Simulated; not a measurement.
# Sr₅Cd₃ seen along its three axes

Sr₅Cd₃, tetragonal, space group I4/mcm (No. 140), a = 8.741 Å and c = 16.532 Å. Cell and atoms were relaxed with r²SCAN.

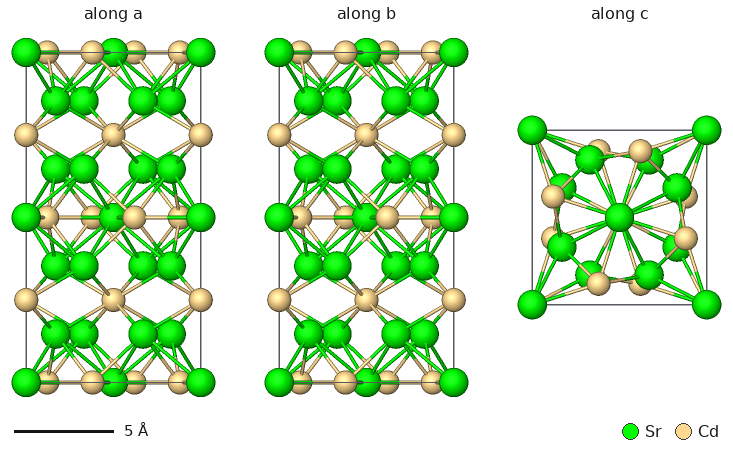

Down c the outline of the cell is a square, 8.74 Å on a side. The other two views show the cell's height c = 16.53 Å.

Atoms that lie behind one another merge in such a view: the 53 balls drawn show at 43 places down a, 43 places down b and 21 places down c.

The structure is taken as given: this run doesn't tell whether it is the form that the compound takes at room conditions.

The run (cell relaxation, r2SCAN, Sr5Cd3, 16 atoms, k-mesh 6×6×6, cutoff 500 eV) took 6.5 min on 4 threads of Arm Neoverse V2, shared host.
